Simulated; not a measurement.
# Ag4F3: from a guess to a relaxed structure, part 4 of 4

Where does this trial cell of Ag4F3 go when cell and atoms are let free, and does the end survive a random kick?

DFT PBE, scalar-relativistic, plane waves, PAW.

## (6) Kicked and relaxed without symmetry

Atoms are moved at random (σ = 0.1 Å a coordinate) and the cell is strained at random (σ = 1.5 % a component).

input.yaml reads:

```yaml
crystal:
  lattice:
    - [5.0857419413, -0.0616652843, -0.0458992682]
    - [-0.0616652843, 5.066989954, 0.0450640428]
    - [-0.0458992682, 0.0450640428, 5.020725263]
  atoms:
    - { symbol: Ag, position: [0.7331315585, 0.7042433428, 0.6859920283] }
    - { symbol: Ag, position: [0.269393185, 0.2854294559, 0.722927397] }
    - { symbol: Ag, position: [0.3065586139, 0.6928301717, 0.2845875158] }
    - { symbol: Ag, position: [0.7178076571, 0.3175873208, 0.2863145515] }
    - { symbol: F, position: [-0.012935476, -0.0184741781, 0.545419238] }
    - { symbol: F, position: [0.4864450117, 0.0052526999, -0.0074422433] }
    - { symbol: F, position: [-0.0004005503, 0.513131187, -0.0177984874] }
basis:
  ecutwfc: 420
kpoints:
  mp_grid: { grid: [4, 4, 4] }
hamiltonian:
  xc: pbe
scf:
  occupations: { method: gaussian, width: 0.1 }
output:
  forces: true
  stress: true
  eigenvalues: true
relax:
  adjacent_minimum: "off"
  f_tol: 0.015
  max_steps: 120
  cell: { stress_tol: 0.15 }
```

Started as:

```
$ dft run input.yaml --threads 1 --pin off --max-ram 2048MiB --backend cpu --events-out ev --progress --plain --runs-dir out
```

The program printed:

```text
Warning: RAYON_NUM_THREADS=1 ignored (pool sized by the plan → 1); use --threads N
Engine: dft, aarch64-unknown-linux-gnu
Pseudopotentials: kind: paw
Pseudopotential: Ag, paw, valence charge 19, recommended cutoff 420 eV (normal), Ag.paw
Pseudopotential: F, paw, valence charge 7, recommended cutoff 420 eV (normal), F.paw
Functional definition: PBE
  parameter kappa = 0.804
  parameter beta = 0.06672455060314922
  exchange = pbe_x(kappa = kappa, mu = beta*pi^2/3)
  correlation = pbe_c(beta = beta)
Crystal: 7 atoms, lattice volume = 129.341 Å³
Basis set: ecut = 420 eV, 2539 PW (Γ), exchange–correlation on 72×72×72 points (8 copies of the dense FFT grid, shifted against one another)
Bands: 59, of which v1, the nominal top of the filled ones, is band 49 counted from 1 (48 counted from 0)
Symmetry: 1 space group operations
Space group: P1 (ITA 1), of the structure as read, at distance tolerance 5.1e-5 Å
k-points: 36 of 64 (time reversal used)
Non-local potential: Ag, projectors of the file, l = 0: 3, l = 1: 2, l = 2: 2, l = 3: 1
Non-local potential: F, projectors of the file, l = 0: 2, l = 1: 2, l = 2: 1
PAW form: soft (Blöchl's): semilocal exchange-correlation on the pseudo side does not see the compensation charge
PAW one-centre angular grid: Ag, 590 points (default); XC on 64 Gauss nodes
PAW one-centre angular grid: F, 110 points (default); XC on 64 Gauss nodes
Initial density: superposition of atomic densities (neutral atoms: chi_scale 0, normalization atom), corrected by the library's trained network
Initial wavefunctions: pseudopotential atomic-orbital guess
Functional: x = pbe(κ = 0.804, μ = 0.2195149727645171), c = pbe(β = 0.06672455060314922)
SCF iter   1: F=—  HF=-32783.822613 eV  |F-HF|=—  |Δ(HF+E_count)|=         —  Δρ=3.69e-3  dr2=1.24e-2  ethr=1.77e-3  ⟨swp⟩=5.7  Hψ=6847  notcnv=0  defer=25
preconditioner: auto → LDOS  [insulator: Δε(μ)=0.149 eV  Ē_g=11.431 eV  σ=0.100 eV  W_gap=0.55  n_scr=32 (ndim 8)  ℏωp=26.3 eV  f_vac=0.151  D(μ)=1.23/eV (n_scr^D=6)  ε∞_Penn≈6.3  β→1.0]
SCF iter   2: F=—  HF=-32783.827695 eV  |F-HF|=—  |Δ(HF+E_count)|=   5.08e-3  Δρ=2.30e-3  dr2=7.69e-3  ethr=1.28e-5  ⟨swp⟩=2.9  Hψ=4002  notcnv=0  defer=68
SCF iter   3: F=—  HF=-32783.826433 eV  |F-HF|=—  |Δ(HF+E_count)|=   1.26e-3  Δρ=1.30e-3  dr2=2.35e-3  ethr=7.93e-6  ⟨swp⟩=2.0  Hψ=3617  notcnv=0  defer=68
SCF iter   4: F=—  HF=-32783.825896 eV  |F-HF|=—  |Δ(HF+E_count)|=   5.37e-4  Δρ=3.14e-4  dr2=1.94e-4  ethr=2.42e-6  ⟨swp⟩=2.0  Hψ=2668  notcnv=0  defer=68
SCF iter   5: F=—  HF=-32783.825856 eV  |F-HF|=—  |Δ(HF+E_count)|=   3.99e-5  Δρ=1.09e-4  dr2=1.37e-5  ethr=2.00e-7  ⟨swp⟩=2.2  Hψ=2862  notcnv=0  defer=68
SCF iter   6: F=—  HF=-32783.825888 eV  |F-HF|=—  |Δ(HF+E_count)|=   3.26e-5  Δρ=3.05e-5  dr2=9.73e-7  ethr=1.41e-8  ⟨swp⟩=2.0  Hψ=3690  notcnv=0  defer=68
SCF iter   7: F=-32783.825889 eV  HF=-32783.825889 eV  |F-HF|=4.09e-8  |Δ(HF+E_count)|=   2.47e-7  Δρ=6.47e-6  dr2=3.16e-8  ethr=1.03e-10  ⟨swp⟩=8.1  Hψ=9182  notcnv=0
SCF 1 converged in 7 iterations: F = -32783.825889 eV  dr2 = 3.16e-8
relax step   1: F+E_penalty+E_count = -32783.82588869 eV  Δ(F+E_penalty+E_count) = +0.000e0 eV  max|allowed force component| = 2.163e0 eV/Å  Δτ_max = 0.0000 Å  P = +1.641 GPa  Ω = 129.341 Å³  (7 SCF iters, dr2 threshold 1.00e-7 eV, accepted)
Crystal: 7 atoms, lattice volume = 123.148 Å³
Basis set: ecut = 420 eV, 2425 PW (Γ), exchange–correlation on 72×72×72 points (8 copies of the dense FFT grid, shifted against one another)
Initial density: handed on by an earlier stage of this run
Initial wavefunctions: those handed on with the density
iter 1 solved again at ethr=1.14e-3 eV; its pass at ethr=3.10e-3 eV (dr2=1.11e0 eV) is discarded
SCF iter   1: F=—  HF=-32784.593086 eV  |F-HF|=—  |Δ(HF+E_count)|=         —  Δρ=2.51e-2  dr2=1.15e0  ethr=1.14e-3  ⟨swp⟩=2.0  Hψ=9006  notcnv=0
preconditioner: auto → LDOS  [metal: Δε(μ)=0.071 eV  Ē_g=11.691 eV  σ=0.100 eV  W_gap=0.36  n_scr=32 (ndim 8)  ℏωp=27.0 eV  f_vac=0.140  D(μ)=1.44/eV (n_scr^D=6)  β→1.0]
SCF iter   2: F=—  HF=-32784.588049 eV  |F-HF|=—  |Δ(HF+E_count)|=   5.04e-3  Δρ=2.56e-2  dr2=1.12e0  ethr=1.14e-3  ⟨swp⟩=3.3  Hψ=4679  notcnv=0  defer=7
SCF iter   3: F=—  HF=-32784.247594 eV  |F-HF|=—  |Δ(HF+E_count)|=   3.40e-1  Δρ=4.35e-3  dr2=1.27e-2  ethr=1.14e-3  ⟨swp⟩=2.0  Hψ=3509  notcnv=0  defer=132
SCF iter   4: F=—  HF=-32784.247204 eV  |F-HF|=—  |Δ(HF+E_count)|=   3.90e-4  Δρ=1.49e-3  dr2=2.01e-3  ethr=1.31e-5  ⟨swp⟩=2.0  Hψ=3690  notcnv=0  defer=132
SCF iter   5: F=—  HF=-32784.247410 eV  |F-HF|=—  |Δ(HF+E_count)|=   2.06e-4  Δρ=5.60e-4  dr2=2.61e-4  ethr=2.08e-6  ⟨swp⟩=2.0  Hψ=3048  notcnv=0  defer=132
SCF iter   6: F=—  HF=-32784.247430 eV  |F-HF|=—  |Δ(HF+E_count)|=   2.04e-5  Δρ=1.03e-4  dr2=6.63e-6  ethr=2.69e-7  ⟨swp⟩=2.0  Hψ=3174  notcnv=0  defer=132
SCF iter   7: F=—  HF=-32784.247443 eV  |F-HF|=—  |Δ(HF+E_count)|=   1.29e-5  Δρ=3.47e-5  dr2=8.13e-7  ethr=7.22e-10  ⟨swp⟩=9.8  Hψ=9473  notcnv=0
SCF iter   8: F=-32784.247444 eV  HF=-32784.247444 eV  |F-HF|=4.01e-8  |Δ(HF+E_count)|=   8.13e-7  Δρ=1.01e-5  dr2=7.74e-8  ethr=7.22e-10  ⟨swp⟩=5.0  Hψ=7853  notcnv=0
SCF 2 converged in 8 iterations: F = -32784.247444 eV  dr2 = 7.74e-8
relax step   2: F+E_penalty+E_count = -32784.24744409 eV  Δ(F+E_penalty+E_count) = -4.216e-1 eV  max|allowed force component| = 6.371e-1 eV/Å  Δτ_max = 0.1968 Å  P = +2.557 GPa  Ω = 123.148 Å³  energy of the carried Pulay correction = +1.295e-2 eV  (8 SCF iters, dr2 threshold 7.00e-7 eV, accepted)
Crystal: 7 atoms, lattice volume = 127.241 Å³
Basis set: ecut = 420 eV, 2503 PW (Γ), exchange–correlation on 72×72×72 points (8 copies of the dense FFT grid, shifted against one another)
iter 1 solved again at ethr=2.76e-4 eV; its pass at ethr=3.10e-3 eV (dr2=2.68e-1 eV) is discarded
SCF iter   1: F=—  HF=-32784.469116 eV  |F-HF|=—  |Δ(HF+E_count)|=         —  Δρ=1.24e-2  dr2=2.71e-1  ethr=2.76e-4  ⟨swp⟩=2.0  Hψ=9134  notcnv=0
preconditioner: auto → LDOS  [insulator: Δε(μ)=0.276 eV  Ē_g=11.525 eV  σ=0.100 eV  W_gap=0.74  n_scr=32 (ndim 8)  ℏωp=26.5 eV  f_vac=0.143  D(μ)=1.29/eV (n_scr^D=6)  ε∞_Penn≈6.3  β→1.0]
SCF iter   2: F=—  HF=-32784.462252 eV  |F-HF|=—  |Δ(HF+E_count)|=   6.86e-3  Δρ=1.30e-2  dr2=2.83e-1  ethr=2.76e-4  ⟨swp⟩=3.0  Hψ=3934  notcnv=0
SCF iter   3: F=—  HF=-32784.381155 eV  |F-HF|=—  |Δ(HF+E_count)|=   8.11e-2  Δρ=1.82e-3  dr2=2.23e-3  ethr=2.76e-4  ⟨swp⟩=2.1  Hψ=3616  notcnv=0  defer=147
SCF iter   4: F=—  HF=-32784.381220 eV  |F-HF|=—  |Δ(HF+E_count)|=   6.45e-5  Δρ=7.02e-4  dr2=4.94e-4  ethr=2.30e-6  ⟨swp⟩=2.0  Hψ=3582  notcnv=0  defer=147
SCF iter   5: F=—  HF=-32784.381247 eV  |F-HF|=—  |Δ(HF+E_count)|=   2.78e-5  Δρ=3.83e-4  dr2=1.32e-4  ethr=5.09e-7  ⟨swp⟩=2.0  Hψ=3040  notcnv=0  defer=147
SCF iter   6: F=—  HF=-32784.381241 eV  |F-HF|=—  |Δ(HF+E_count)|=   6.24e-6  Δρ=7.49e-5  dr2=4.75e-6  ethr=1.36e-7  ⟨swp⟩=2.0  Hψ=3074  notcnv=0  defer=147
SCF iter   7: F=-32784.381245 eV  HF=-32784.381245 eV  |F-HF|=2.96e-7  |Δ(HF+E_count)|=   3.33e-6  Δρ=2.01e-5  dr2=3.01e-7  ethr=7.22e-10  ⟨swp⟩=9.2  Hψ=9293  notcnv=0
SCF 3 converged in 7 iterations: F = -32784.381245 eV  dr2 = 3.01e-7
relax step   3: F+E_penalty+E_count = -32784.38124486 eV  Δ(F+E_penalty+E_count) = -1.338e-1 eV  max|allowed force component| = 3.488e-1 eV/Å  Δτ_max = 0.0735 Å  P = -0.176 GPa  Ω = 127.241 Å³  energy of the carried Pulay correction = +4.320e-3 eV  (7 SCF iters, dr2 threshold 7.00e-7 eV, accepted)
[... 12 lines left out ...]
relax step   4: F+E_penalty+E_count = -32784.42631057 eV  Δ(F+E_penalty+E_count) = -4.507e-2 eV  max|allowed force component| = 7.053e-2 eV/Å  Δτ_max = 0.2000 Å  P = -0.256 GPa  Ω = 126.027 Å³  energy of the carried Pulay correction = +6.848e-3 eV  (7 SCF iters, dr2 threshold 7.00e-7 eV, accepted)
[... 11 lines left out ...]
relax step   5: F+E_penalty+E_count = -32784.43452203 eV  Δ(F+E_penalty+E_count) = -8.211e-3 eV  max|allowed force component| = 9.378e-3 eV/Å  Δτ_max = 0.0668 Å  P = +0.060 GPa  Ω = 125.008 Å³  energy of the carried Pulay correction = +8.990e-3 eV  (6 SCF iters, dr2 threshold 4.43e-7 eV, accepted)
Initial wavefunctions: pseudopotential atomic-orbital guess (no wavefunctions were taken with the density)
iter 1 solved again at ethr=8.73e-8 eV; its pass at ethr=3.10e-3 eV (dr2=8.47e-5 eV) is discarded
SCF iter   1: F=—  HF=-32784.427802 eV  |F-HF|=—  |Δ(HF+E_count)|=         —  Δρ=2.51e-4  dr2=1.20e-5  ethr=8.73e-8  ⟨swp⟩=3.0  Hψ=12435  notcnv=0
preconditioner: auto → LDOS  [insulator: Δε(μ)=0.337 eV  Ē_g=11.569 eV  σ=0.100 eV  W_gap=0.77  n_scr=32 (ndim 8)  ℏωp=26.8 eV  f_vac=0.136  D(μ)=1.31/eV (n_scr^D=6)  ε∞_Penn≈6.4  β→1.0]
SCF iter   2: F=—  HF=-32784.427711 eV  |F-HF|=—  |Δ(HF+E_count)|=   9.11e-5  Δρ=1.26e-4  dr2=1.09e-5  ethr=1.24e-8  ⟨swp⟩=2.0  Hψ=3299  notcnv=0
SCF iter   3: F=—  HF=-32784.427693 eV  |F-HF|=—  |Δ(HF+E_count)|=   1.74e-5  Δρ=2.94e-5  dr2=1.07e-6  ethr=1.13e-8  ⟨swp⟩=2.0  Hψ=3293  notcnv=0
SCF iter   4: F=—  HF=-32784.427702 eV  |F-HF|=—  |Δ(HF+E_count)|=   8.61e-6  Δρ=7.86e-6  dr2=6.91e-8  ethr=1.10e-9  ⟨swp⟩=2.0  Hψ=3185  notcnv=0
SCF iter   5: F=—  HF=-32784.427702 eV  |F-HF|=—  |Δ(HF+E_count)|=   1.15e-8  Δρ=2.27e-6  dr2=4.18e-9  ethr=7.13e-11  ⟨swp⟩=2.8  Hψ=3838  notcnv=0
SCF iter   6: F=-32784.427702 eV  HF=-32784.427702 eV  |F-HF|=1.24e-10  |Δ(HF+E_count)|=  5.09e-11  Δρ=6.60e-7  dr2=3.61e-10  ethr=1.00e-12  ⟨swp⟩=4.5  Hψ=7139  notcnv=0
SCF 6 converged in 6 iterations: F = -32784.427702 eV  dr2 = 3.61e-10
relax step   6: F+E_penalty+E_count = -32784.42770183 eV  Δ(F+E_penalty+E_count) = +6.820e-3 eV  max|allowed force component| = 9.405e-3 eV/Å  Δτ_max = 0.0000 Å  P = -0.038 GPa  Ω = 125.008 Å³  stress off target by 9.72e-2 GPa  SCF on the basis re-selected at this cell (its energy is not comparable with the rows above)  (6 SCF iters)
basis re-selected at this cell: Δ(F+E_penalty+E_count) = +6.820e-3 eV, ΔP = -0.098 GPa vs the last step (what re-selecting the basis moved, of the pressure what is left beyond the Pulay correction that the steps carried, after the strain that the cell walked since its last selection, with what the two solves' SCF thresholds leave and, on support functions, any second-order correction that the steps lacked; it is no measure of the basis error at this ecutwfc). This SCF's stress stands 9.72e-2 GPa from its target on what of the cell is left free (relax.cell.stress_tol is 1.50e-1 GPa) and its largest allowed force component is 9.41e-3 eV/Å (relax.f_tol is 1.50e-2 eV/Å): within both
SCF converged after 6 iterations
Free energy (F): -32784.427702 eV
Harris-Foulkes:  -32784.427702 eV  (|F-HF|=1.24e-10)
Internal energy: -32784.421142 eV  (E = F + TS)
E sigma→0 (E₀):  -32784.424422 eV
Entropy (-TS):   -0.006559 eV (-0.937 meV/atom)
Fermi energy:    8.139043 eV
--- Per-component energies (eV) ---
  E_band       = -1512.469434
  E_kinetic    = 2724.927223
  E_local      = -13444.924462  (includes V_loc(G=0)·N_el)
  E_nonlocal   = 552.185641
  E_hartree    = 5873.547833
  E_xc         = -970.844650
  E_vxc        = -1235.181763  (∫ρ·V_xc dr)
  E_paw        = -16217.633270  (= ΣΔE_a)
  E_vpaw       = -1856.581026  (= ΣTr[D̂ρ^β])
  E_aug_tail   = 0.007505  (compensation charges beyond the density's cutoff)
  E_ewald      = -11301.686963
  E_smearing   = -0.006559  (= −TS)
  E_closure    = 0.000000  (closes the sum)
  Σ components = -32784.427702   (vs F -32784.427702, Δ=0.00e0)
--- Forces (eV/Å), atoms counted from 1 ---
  atom   1  Ag    -0.00034568    -0.00297075    -0.00004176
  atom   2  Ag     0.00195740     0.00663391    -0.00509034
  atom   3  Ag     0.00476437    -0.00940509     0.00625953
  atom   4  Ag    -0.00392021     0.00736805     0.00258150
  atom   5  F     -0.00098289    -0.00243842    -0.00230268
  atom   6  F      0.00002421     0.00192966    -0.00218742
  atom   7  F     -0.00149658    -0.00111569     0.00078301
  max |Σ_I F_I| component: 1.83e-6 eV/Å
--- Stress (GPa, compression-positive) ---
       -0.058561       0.024433       0.013545
        0.024433      -0.060813      -0.036314
        0.013545      -0.036314       0.004045
  P = ⅓ Tr σ = -0.0384 GPa (-0.384 kbar)
--- Band table (eV; the first three rows and the last of 36) ---
  k-point 0: bands = ["-81.8814", "-81.8743", "-81.8725", "-81.8712", "-45.4963", "-45.4330", "-45.4295", "-45.4268", "-45.3875", "-45.3834", "-45.3690", "-45.3664", "-45.3561", "-45.3504", "-45.3428", "-45.3411", "-13.9606", "-13.8680", "-13.8387", "3.2736", "3.2930", "3.2975", "3.6747", "3.7010", "3.7029", "3.8905", "3.9597", "3.9858", "4.2859", "5.1311", "5.1511", "5.5591", "5.6652", "5.6721", "5.7158", "5.8718", "5.9287", "6.1060", "6.1153", "6.1875", "6.2242", "6.2326", "6.2757", "6.5567", "6.6786", "6.6953", "7.3671", "7.4094", "7.4154", "13.0589", "13.0921", "13.3648", "14.3685", "14.4400", "14.4725", "18.3831", "18.4072", "18.4184", "19.9322"]
  k-point 1: bands = ["-81.8812", "-81.8745", "-81.8725", "-81.8712", "-45.4959", "-45.4329", "-45.4301", "-45.4271", "-45.3858", "-45.3827", "-45.3717", "-45.3667", "-45.3562", "-45.3492", "-45.3432", "-45.3408", "-13.9491", "-13.8680", "-13.8485", "3.1686", "3.3066", "3.3228", "3.6332", "3.6686", "3.7015", "3.8657", "4.0415", "4.0624", "4.3365", "5.1308", "5.2960", "5.3578", "5.4228", "5.6752", "5.7664", "5.8705", "6.0051", "6.1034", "6.1310", "6.1742", "6.1930", "6.2253", "6.4594", "6.7598", "6.7977", "6.9282", "7.0645", "7.3839", "7.4111", "11.1063", "13.5980", "13.8391", "14.3865", "14.4549", "16.9179", "17.1159", "17.4301", "17.5797", "19.5460"]
  k-point 2: bands = ["-81.8811", "-81.8746", "-81.8724", "-81.8712", "-45.4956", "-45.4327", "-45.4307", "-45.4274", "-45.3840", "-45.3806", "-45.3756", "-45.3669", "-45.3565", "-45.3476", "-45.3442", "-45.3403", "-13.9346", "-13.8675", "-13.8617", "3.0475", "3.3298", "3.3496", "3.6232", "3.6564", "3.6670", "3.8018", "4.1913", "4.2414", "4.3939", "5.0597", "5.1436", "5.2169", "5.4410", "5.5356", "5.8076", "5.9654", "6.0168", "6.0970", "6.1619", "6.1947", "6.2209", "6.2772", "6.5198", "6.5620", "6.8942", "6.9512", "7.3500", "7.4041", "7.7375", "9.6047", "14.1102", "14.4079", "14.7854", "15.0025", "15.5118", "16.7603", "16.8452", "18.6359", "19.5013"]
  k-point 35: bands = ["-81.8808", "-81.8746", "-81.8724", "-81.8715", "-45.4955", "-45.4334", "-45.4316", "-45.4294", "-45.3798", "-45.3766", "-45.3749", "-45.3736", "-45.3599", "-45.3452", "-45.3421", "-45.3404", "-13.9107", "-13.8892", "-13.8601", "3.3385", "3.3505", "3.3808", "3.4021", "3.6877", "3.7175", "3.7635", "4.0542", "4.1289", "4.8651", "5.1487", "5.1943", "5.1975", "5.4911", "5.5025", "5.5431", "5.8379", "5.9494", "5.9645", "5.9950", "6.2408", "6.2492", "6.2937", "6.3239", "6.4376", "6.4775", "7.4027", "7.4449", "7.4569", "8.4592", "12.0526", "12.0727", "12.2058", "13.6614", "13.6792", "13.6954", "15.2597", "20.8664", "21.1995", "22.1535"]
--- Relaxed structure (5 steps of the walk, 5 accepted, 1 SCFs on fresh bases) ---
  F+E_penalty+E_count = -32784.42770183 eV   max|allowed force component| = 9.405e-3 eV/Å   (the final SCF, on the basis selected at the relaxed cell)
  cell:  # Å, volume = 125.0083 Å³
    - [4.99921682825428, -0.005058884204823512, -0.0003185504085189278]
    - [-0.004550198421698687, 5.03517935096757, 0.006294141129753648]
    - [-0.0005739232154485172, 0.006884496481304389, 4.966187283291776]
  atoms:
    - { symbol: Ag, position: [0.6762821817866352, 0.7007474365402027, 0.7221309511294409] }
    - { symbol: Ag, position: [0.28144839225788515, 0.29628442627169654, 0.6778118832203844] }
    - { symbol: Ag, position: [0.3190505175843957, 0.6994204309484463, 0.2801450380845967] }
    - { symbol: Ag, position: [0.7225509795975855, 0.3034313295459461, 0.32100243915871424] }
    - { symbol: F, position: [-0.002058256903153165, -0.0341092783279453, 0.49963266525289657] }
    - { symbol: F, position: [0.5009248041042739, 0.03431569081743394, 0.0032354637526949325] }
    - { symbol: F, position: [0.001801381472377746, 0.4999099642042199, -0.003958440698727531] }
```

Run time: 5.2 min. Hardware: 1 thread of Arm Neoverse N1, shared host; peak memory 0.53 GiB.

The steps of the relaxation:

```csv
step,energy from step 1 (eV/cell),largest force component (eV/Å),pressure (GPa),volume (Å³)
1,0.0000,2.1628,1.64,129.34
2,-0.4216,0.6371,2.56,123.15
3,-0.5554,0.3488,-0.18,127.24
4,-0.6004,0.0705,-0.26,126.03
5,-0.6086,0.0094,0.06,125.01
6,-0.6018,0.0094,-0.04,125.01
```

Step 1 is the start. Step 6 repeats the geometry before it on a plane-wave basis chosen anew for that cell, so its energy need not be comparable with the rows above.

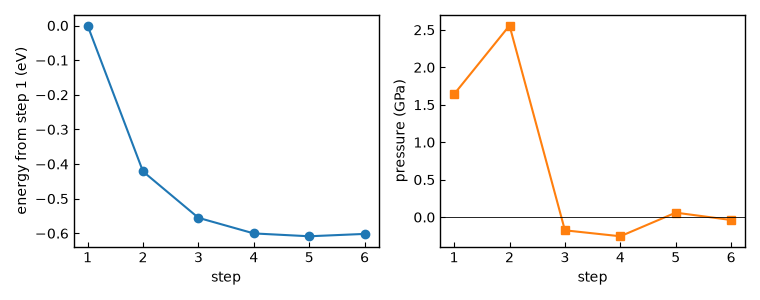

Energy and pressure along the relaxation.

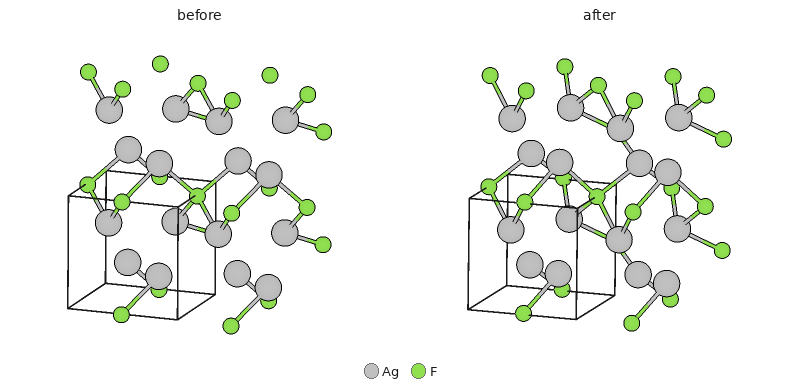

The structure before (left) and after (right) the relaxation, drawn at the same scale.

|  | before | after | change |
| --- | --- | --- | --- |
| a (Å) | 5.086 | 4.999 | -1.7 % |
| b (Å) | 5.068 | 5.035 | -0.6 % |
| c (Å) | 5.021 | 4.966 | -1.1 % |
| α (°) | 88.97 | 89.85 | +1.0 % |
| β (°) | 91.05 | 90.01 | -1.1 % |
| γ (°) | 91.40 | 90.11 | -1.4 % |
| volume (Å³/atom) | 18.48 | 17.86 | -3.4 % |
| shortest distance (Å) | 2.012 | 2.349 | +16.7 % |
| space group (0.01 Å) | P1 | P1 | same |

Against the unmoved cell on the same mesh the energy changed by -0.4 meV/atom and the volume by -1.0 %. At a tolerance of 0.1 Å, which suits this loose relaxation, its space group is P-4.

## (7) Outcome

This closing draws on all 4 parts. Changes of volume or cell count from the first structure of part 1.

| quantity | value |
| --- | --- |
| symmetry at the end (tolerance 0.05 Å) | space group P-43m (No. 215) |
| conventional cell | a = 5.016 Å, b = 5.016 Å, c = 5.016 Å, α = 90.00°, β = 90.00°, γ = 90.00° |
| volume | 18.03 Å³/atom |
| energy over the elements (uncorrected; H, N, O, F and Cl as molecules) | -0.77 eV/atom |
| gap on the mesh | none (metal) |

What this shows: The space group P-43m (No. 215) is kept, and the volume per atom grows by 2.0 % from the first guess. It lies below the elements, which doesn't yet make it stable: competing phases were not computed in this session. The kick test gives no clear verdict at this accuracy. Spin polarisation is off in the runs that give these values; a magnetic solution could lie lower.
